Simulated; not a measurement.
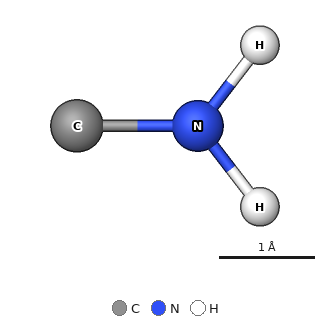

**Figure 1.** The structure (ball-and-stick view, seen on its broad side).

**CH₂N (charge −1): single-point calculation**

System: CH₂N, charge −1.
Method: RKS PBE-D4/def2-TZVPPD.

The geometry comes from this level: PBE0-D4/def2-TZVPD.

Input file
```yaml
crystal:
  periodic: [false, false, false]
  atoms:
    - {symbol: C, position_ang: [0.795865, 0.641890, 0.835218]}
    - {symbol: N, position_ang: [0.028477, 0.022959, 0.029818]}
    - {symbol: H, position_ang: [-0.834620, 0.414133, -0.481301]}
    - {symbol: H, position_ang: [0.103764, -1.003616, -0.285894]}
basis:
  gaussian: {orbitals: "def2-TZVPPD.json"}
total_charge: -1
hamiltonian: {xc: pbe, dispersion: d4}
```

Launched with:
```bash
dft run in.yaml --threads 2 --pin off --events-out ev --progress --plain --max-ram 4352MiB
```

The program's output
```
Functional definition: PBE
  name "PBE"
  cite "Perdew, Burke & Ernzerhof, Phys. Rev. Lett. 77, 3865 (1996) doi:10.1103/PhysRevLett.77.3865"
  parent pbe
  parameter kappa = 0.804
  parameter beta = 0.06672455060314922
  exchange = pbe_x(kappa = kappa, mu = beta*pi^2/3)
  correlation = pbe_c(beta = beta)
471 factors; their error is unknown
mean field evaluation 1: about -2550.1917 eV, gradient 3.1e1 eV
mean field evaluation 2: about -2519.1711 eV, gradient 8.6e1 eV
mean field evaluation 4: about -2552.7233 eV, gradient 1.3e1 eV
mean field evaluation 8: about -2553.0611 eV, gradient 2.5e-1 eV
mean field evaluation 16: about -2553.0612 eV, gradient 1.9e-5 eV
mean field evaluation 32: about -2552.8169 eV, gradient 4.9e0 eV
mean field -2553.06116392 eV, -93.8232672470 hartree, gradient 1.9e-5 eV, S^2 0.000000; 4 other end points of the search recorded, 0 dependent functions left out
reference -2553.06119608 eV, -93.8232684290 hartree; 8, 8 occupied and 100, 100 virtual orbitals, 471 factors
Total energy: -2553.10348506 eV, -93.8248225201 hartree
```

Results in brief

- outcome: converged
- total energy: −2553.1035 eV
- mean-field energy: −2553.0612 eV
- dispersion energy: −0.0423 eV
- SCF solution under orbital rotations: stable
- hardware: 2 threads of Arm Neoverse V2, 23 GiB of memory available, shared host
- wall time: 1.4 s (CPU time 2.6 s)
- peak memory: 0.12 GiB
